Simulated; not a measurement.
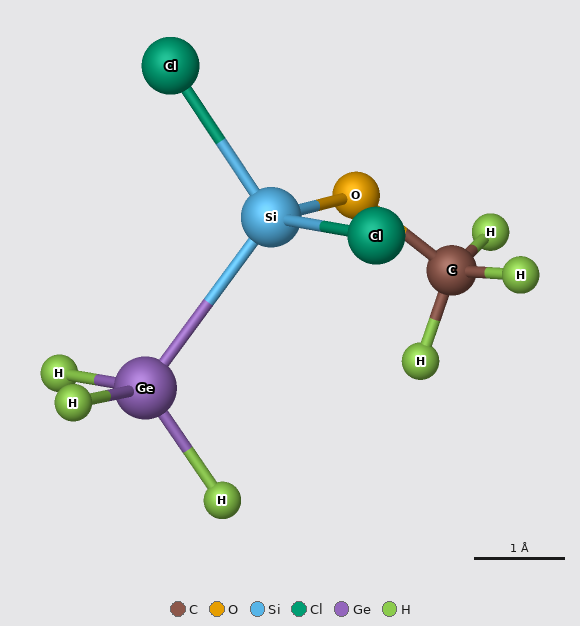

The starting structure (ball-and-stick view, seen at a tilt). Sticks mark near contacts.

Molecular dynamics of CH$_{6}$Cl$_{2}$GeOSi (part 1 of 2)

- system: CH$_{6}$Cl$_{2}$GeOSi, SMILES CO[Si](Cl)(Cl)[GeH3]
- method: RKS r2SCAN-rvv10/def2-SVP

The geometry comes from this level: PBE0-D4/def2-TZVP.

**The input**
```yaml
crystal:
  periodic: [false, false, false]
  atoms:
    - {symbol: C, position_ang: [-0.856978, -1.335402, 1.315373]}
    - {symbol: O, position_ang: [-0.563066, 0.048409, 1.332096]}
    - {symbol: Si, position_ang: [-0.415549, 0.993752, 0.020620]}
    - {symbol: Cl, position_ang: [-2.108043, 0.820859, -1.136013]}
    - {symbol: Cl, position_ang: [-0.293106, 2.902924, 0.725593]}
    - {symbol: Ge, position_ang: [1.472331, 0.489995, -1.328199]}
    - {symbol: H, position_ang: [-0.090381, -1.899530, 0.774168]}
    - {symbol: H, position_ang: [-1.829558, -1.522996, 0.852264]}
    - {symbol: H, position_ang: [-0.881903, -1.680329, 2.348925]}
    - {symbol: H, position_ang: [1.478403, 1.400474, -2.562626]}
    - {symbol: H, position_ang: [1.402617, -0.976348, -1.785622]}
    - {symbol: H, position_ang: [2.762034, 0.702992, -0.522479]}
basis:
  gaussian: {orbitals: def2-SVP}
hamiltonian: {xc: {name: r2SCAN}, dispersion: rvv10}
md: {timestep: 0.5 fs, n_steps: 20, ensemble: nvt_langevin, temperature: 700, initial_velocities: maxwell_boltzmann, friction: 0.01, seed: 545}
```

Run as:
```bash
dft run in.yaml --threads 4 --pin off --events-out ev --progress --plain --max-ram 11315MiB
```

**Output**
```
Functional definition: r2SCAN+rVV10
  name "r2SCAN+rVV10"
  cite "Furness, Kaplan, Ning, Perdew & Sun, J. Phys. Chem. Lett. 11, 8208 (2020) doi:10.1021/acs.jpclett.0c02405"
  cite "Furness, Kaplan, Ning, Perdew & Sun, J. Phys. Chem. Lett. 11, 9248 (2020) doi:10.1021/acs.jpclett.0c03077"
  cite "Vydrov & Van Voorhis, J. Chem. Phys. 133, 244103 (2010) doi:10.1063/1.3521275"
  cite "Sabatini, Gorni & de Gironcoli, Phys. Rev. B 87, 041108(R) (2013) doi:10.1103/PhysRevB.87.041108"
  cite "Ning et al., Phys. Rev. B 106, 075422 (2022) doi:10.1103/PhysRevB.106.075422"
  parent "r2scan"
  parameter k0 = 0.174
  parameter k1 = 0.065
  parameter a1 = 4.9479
  exchange = r2scan_x(k0 = k0, k1 = k1, a1 = a1)
  correlation = r2scan_c + rvv10(11.95, 0.0093)
1586 factors; their error is unknown
mean field evaluation 1: about -92593.8844 eV, gradient 4.9e1 eV
mean field evaluation 2: about -92579.2312 eV, gradient 9.9e1 eV
mean field evaluation 4: about -92598.7636 eV, gradient 5.2e0 eV
mean field evaluation 8: about -92598.7186 eV, gradient 1.8e-1 eV
mean field evaluation 16: about -92598.7187 eV, gradient 4.9e-5 eV
mean field -92598.71867443 eV, -3402.9401456195 hartree, gradient 4.9e-5 eV, S^2 0.000000; 0 other end points of the search recorded, 0 dependent functions left out
the calculation of the forces begins
reference -92598.71868524 eV, -3402.9401460169 hartree; 50, 50 occupied and 94, 94 virtual orbitals, 1586 factors
md step     0: t =     0.00 fs  T =   641.7 K  F+E_penalty+E_count = -92598.71867443 eV  E_kin = 0.995302 eV  (27 SCF iters)
these checks for a lower state are left out or cut short: starts, cluster_reference, orbital_swaps, neighbouring_geometries, increment
1586 factors; their error is unknown
mean field -92598.69707309 eV, -3402.9393517849 hartree, gradient 1.4e-5 eV, S^2 0.000000; 0 other end points of the search recorded, 0 dependent functions left out
[... from here on the field's lines of each further geometry are left out, up to the last ...]
md step     1: t =     0.50 fs  T =   638.8 K  F+E_penalty+E_count = -92598.69707309 eV  E_kin = 0.990817 eV  (31 SCF iters)
md step     2: t =     1.00 fs  T =   569.4 K  F+E_penalty+E_count = -92598.63444469 eV  E_kin = 0.883203 eV  (31 SCF iters)
md step     3: t =     1.50 fs  T =   513.9 K  F+E_penalty+E_count = -92598.55032884 eV  E_kin = 0.797055 eV  (31 SCF iters)
md step     4: t =     2.00 fs  T =   456.4 K  F+E_penalty+E_count = -92598.46799720 eV  E_kin = 0.707935 eV  (31 SCF iters)
md step     5: t =     2.50 fs  T =   390.4 K  F+E_penalty+E_count = -92598.41009691 eV  E_kin = 0.605564 eV  (32 SCF iters)
md step     6: t =     3.00 fs  T =   363.3 K  F+E_penalty+E_count = -92598.38634657 eV  E_kin = 0.563576 eV  (31 SCF iters)
md step     7: t =     3.50 fs  T =   366.5 K  F+E_penalty+E_count = -92598.39480388 eV  E_kin = 0.568415 eV  (31 SCF iters)
md step     8: t =     4.00 fs  T =   370.2 K  F+E_penalty+E_count = -92598.42256647 eV  E_kin = 0.574171 eV  (31 SCF iters)
md step     9: t =     4.50 fs  T =   394.6 K  F+E_penalty+E_count = -92598.45112561 eV  E_kin = 0.612088 eV  (31 SCF iters)
md step    10: t =     5.00 fs  T =   406.0 K  F+E_penalty+E_count = -92598.46803048 eV  E_kin = 0.629774 eV  (31 SCF iters)
md step    11: t =     5.50 fs  T =   397.7 K  F+E_penalty+E_count = -92598.46843236 eV  E_kin = 0.616848 eV  (31 SCF iters)
md step    12: t =     6.00 fs  T =   395.4 K  F+E_penalty+E_count = -92598.45209470 eV  E_kin = 0.613275 eV  (31 SCF iters)
md step    13: t =     6.50 fs  T =   355.8 K  F+E_penalty+E_count = -92598.42172253 eV  E_kin = 0.551936 eV  (31 SCF iters)
md step    14: t =     7.00 fs  T =   321.0 K  F+E_penalty+E_count = -92598.38399795 eV  E_kin = 0.497951 eV  (31 SCF iters)
md step    15: t =     7.50 fs  T =   302.6 K  F+E_penalty+E_count = -92598.35332046 eV  E_kin = 0.469327 eV  (32 SCF iters)
md step    16: t =     8.00 fs  T =   288.2 K  F+E_penalty+E_count = -92598.34154397 eV  E_kin = 0.447060 eV  (31 SCF iters)
md step    17: t =     8.50 fs  T =   289.5 K  F+E_penalty+E_count = -92598.35229273 eV  E_kin = 0.449085 eV  (30 SCF iters)
md step    18: t =     9.00 fs  T =   307.4 K  F+E_penalty+E_count = -92598.38150708 eV  E_kin = 0.476868 eV  (32 SCF iters)
md step    19: t =     9.50 fs  T =   360.4 K  F+E_penalty+E_count = -92598.42068869 eV  E_kin = 0.559086 eV  (32 SCF iters)
the calculation of the forces begins
reference -92598.45421630 eV, -3402.9304269623 hartree; 50, 50 occupied and 94, 94 virtual orbitals, 1586 factors
1586 factors; their error is unknown
mean field evaluation 192: about -92598.4542 eV, gradient 7.7e-4 eV
mean field -92598.45420564 eV, -3402.9304265708 hartree, gradient 1.3e-5 eV, S^2 0.000000; 1 other end points of the search recorded, 0 dependent functions left out
the calculation of the forces begins
reference -92598.45421630 eV, -3402.9304269623 hartree; 50, 50 occupied and 94, 94 virtual orbitals, 1586 factors
md step    20: t =    10.00 fs  T =   378.6 K  F+E_penalty+E_count = -92598.45420564 eV  E_kin = 0.587303 eV  (29 SCF iters)
```

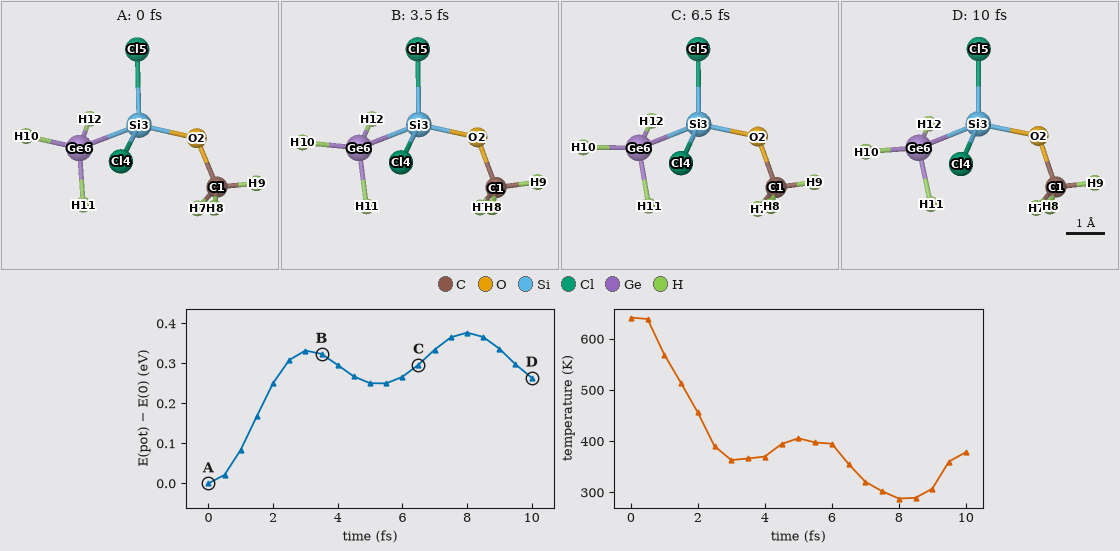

Frames of the molecular dynamics (ball-and-stick, seen at a tilt) above the curves, on which the letters mark them. The trajectory kept here has 21 frames over 10 fs. The temperature starts at 642 K, ranges from 288 to 642 K and averages 346 K over the second half. The potential energy ends 0.264 eV above its first value. After an unweighted best fit of the last frame on the first, the root-mean-square displacement is 0.14 Å, and H10 has moved furthest (0.28 Å).

```
Total energy: -92598.45421630 eV, -3402.9304269623 hartree
Atom 0 at    -0.893524    -1.310371     1.278640 Å, force     1.428948     0.785623    -0.419478 eV/Å
Atom 1 at    -0.577220     0.088197     1.394815 Å, force     0.191230    -0.061528    -1.083234 eV/Å
Atom 2 at    -0.378764     1.022773     0.021140 Å, force    -0.693673    -0.673271     0.037644 eV/Å
Atom 3 at    -2.128597     0.765103    -1.174983 Å, force     0.703355     0.141233     0.404648 eV/Å
Atom 4 at    -0.277880     2.894735     0.770241 Å, force    -0.031377     0.838357     0.174763 eV/Å
Atom 5 at     1.493085     0.494034    -1.329530 Å, force    -1.151694    -0.616291    -0.108854 eV/Å
Atom 6 at    -0.081609    -1.878977     0.749185 Å, force    -0.418063     0.279893     0.324662 eV/Å
Atom 7 at    -1.819940    -1.437938     0.746839 Å, force    -0.831870    -0.235044    -0.356448 eV/Å
Atom 8 at    -0.961991    -1.629036     2.296182 Å, force    -0.226760    -0.772990     0.896268 eV/Å
Atom 9 at     1.367770     1.046008    -2.737244 Å, force     0.272501     0.548865    -0.060867 eV/Å
Atom 10 at     1.146233    -0.963429    -1.637942 Å, force     0.204098    -0.422041     0.127981 eV/Å
Atom 11 at     2.779771     0.574451    -0.565112 Å, force     0.553304     0.187194     0.062915 eV/Å
Dipole moment:     0.314121    -0.360759    -0.046926 e Å
```

**Trajectory as extended XYZ (Å, eV, eV/Å), 17 of the 21 frames kept, from step=0 to step=20**
```
12
Properties=species:S:1:pos:R:3:forces:R:3 step=0 time_fs=0.0 energy=-92598.71867 temperature=641.7
C    -0.8570   -1.3354    1.3154    0.0572   0.2341   0.0766
O    -0.5631    0.0484    1.3321   -0.0473  -0.3534   0.5604
Si   -0.4155    0.9938    0.0206    0.4229   0.2076  -0.5703
Cl   -2.1080    0.8209   -1.1360   -0.3301  -0.0600  -0.2289
Cl   -0.2931    2.9029    0.7256    0.0486   0.3826   0.1266
Ge    1.4723    0.4900   -1.3282   -0.0948   0.0198   0.0745
H    -0.0904   -1.8995    0.7742    0.2254  -0.2003  -0.1576
H    -1.8296   -1.5230    0.8523   -0.2985  -0.0744  -0.1468
H    -0.8819   -1.6803    2.3489   -0.0182  -0.1498   0.2956
H     1.4784    1.4005   -2.5626    0.0138  -0.0119   0.0030
H     1.4026   -0.9763   -1.7856    0.0190   0.0117  -0.0131
H     2.7620    0.7030   -0.5225    0.0021  -0.0059  -0.0199
12
Properties=species:S:1:pos:R:3:forces:R:3 step=1 time_fs=0.5 energy=-92598.69707 temperature=638.8
C    -0.8577   -1.3350    1.3103   -0.7746   0.4904   1.0457
O    -0.5646    0.0518    1.3350   -0.0075  -0.4092   0.4728
Si   -0.4131    0.9958    0.0218    0.3259   0.1712  -0.6086
Cl   -2.1101    0.8182   -1.1382   -0.2404  -0.0476  -0.1735
Cl   -0.2920    2.9024    0.7273    0.0461   0.4256   0.1363
Ge    1.4731    0.4902   -1.3283    0.0361   0.0147  -0.0544
H    -0.1018   -1.8935    0.7936    0.7791  -0.5725  -0.6146
H    -1.8412   -1.5147    0.8436    0.0204  -0.0736   0.0167
H    -0.8788   -1.6795    2.3644   -0.0905   0.0210  -0.3199
H     1.4684    1.3877   -2.5922    0.0483  -0.1420   0.2470
H     1.3844   -0.9873   -1.7791    0.0532   0.1486   0.0416
H     2.7730    0.6984   -0.5089   -0.1962  -0.0266  -0.1889
12
Properties=species:S:1:pos:R:3:forces:R:3 step=2 time_fs=1.0 energy=-92598.63445 temperature=569.4
C    -0.8581   -1.3346    1.3053   -1.5797   0.7891   1.9173
O    -0.5660    0.0550    1.3385    0.0343  -0.4563   0.3649
Si   -0.4107    0.9977    0.0225    0.2360   0.1324  -0.6195
Cl   -2.1120    0.8154   -1.1402   -0.1577  -0.0355  -0.1228
Cl   -0.2906    2.9022    0.7291    0.0427   0.4588   0.1422
Ge    1.4741    0.4905   -1.3285    0.1273  -0.0030  -0.1913
H    -0.1109   -1.8894    0.8124    1.3300  -0.9422  -1.0487
H    -1.8518   -1.5068    0.8344    0.3183  -0.0798   0.1654
H    -0.8755   -1.6788    2.3791   -0.1657   0.1584  -0.8441
H     1.4588    1.3751   -2.6209    0.0832  -0.2534   0.4777
H     1.3661   -0.9968   -1.7736    0.0872   0.2697   0.0894
H     2.7830    0.6918   -0.4970   -0.3559  -0.0381  -0.3304
12
Properties=species:S:1:pos:R:3:forces:R:3 step=4 time_fs=2.0 energy=-92598.46800 temperature=456.4
C    -0.8598   -1.3334    1.2974   -2.7369   1.2982   3.0159
O    -0.5684    0.0613    1.3461    0.1206  -0.5256   0.1280
Si   -0.4063    1.0019    0.0233    0.0803   0.0324  -0.5947
Cl   -2.1152    0.8100   -1.1442   -0.0158  -0.0128  -0.0345
Cl   -0.2882    2.9020    0.7327    0.0349   0.5212   0.1528
Ge    1.4762    0.4913   -1.3293    0.2369  -0.0360  -0.4026
H    -0.1216   -1.8883    0.8408    2.0811  -1.4372  -1.6186
H    -1.8703   -1.4895    0.8161    0.8063  -0.1185   0.4145
H    -0.8694   -1.6751    2.4005   -0.3094   0.3064  -1.5141
H     1.4437    1.3484   -2.6735    0.1477  -0.4003   0.8571
H     1.3300   -1.0092   -1.7628    0.1509   0.4178   0.1534
H     2.7992    0.6763   -0.4755   -0.5966  -0.0456  -0.5571
12
Properties=species:S:1:pos:R:3:forces:R:3 step=5 time_fs=2.5 energy=-92598.41010 temperature=390.4
C    -0.8609   -1.3327    1.2946   -2.8946   1.3819   3.1737
O    -0.5693    0.0643    1.3500    0.1533  -0.5433   0.0164
Si   -0.4043    1.0043    0.0236    0.0159  -0.0297  -0.5687
Cl   -2.1165    0.8074   -1.1459    0.0452  -0.0023   0.0031
Cl   -0.2875    2.9020    0.7346    0.0308   0.5572   0.1601
Ge    1.4775    0.4916   -1.3298    0.2693  -0.0649  -0.4595
H    -0.1203   -1.8900    0.8476    2.1153  -1.4514  -1.6705
H    -1.8770   -1.4807    0.8088    0.9665  -0.1504   0.4942
H    -0.8670   -1.6723    2.4054   -0.3652   0.3220  -1.6622
H     1.4371    1.3330   -2.6957    0.1766  -0.4345   0.9909
H     1.3113   -1.0135   -1.7553    0.1829   0.4621   0.1727
H     2.8073    0.6686   -0.4671   -0.6959  -0.0468  -0.6501
```

Time and hardware: the run behind this (12 atoms in its input) needed 2.6 min of wall time on 4 threads of Arm Neoverse V1. The host was shared with other jobs. The program was a development build.
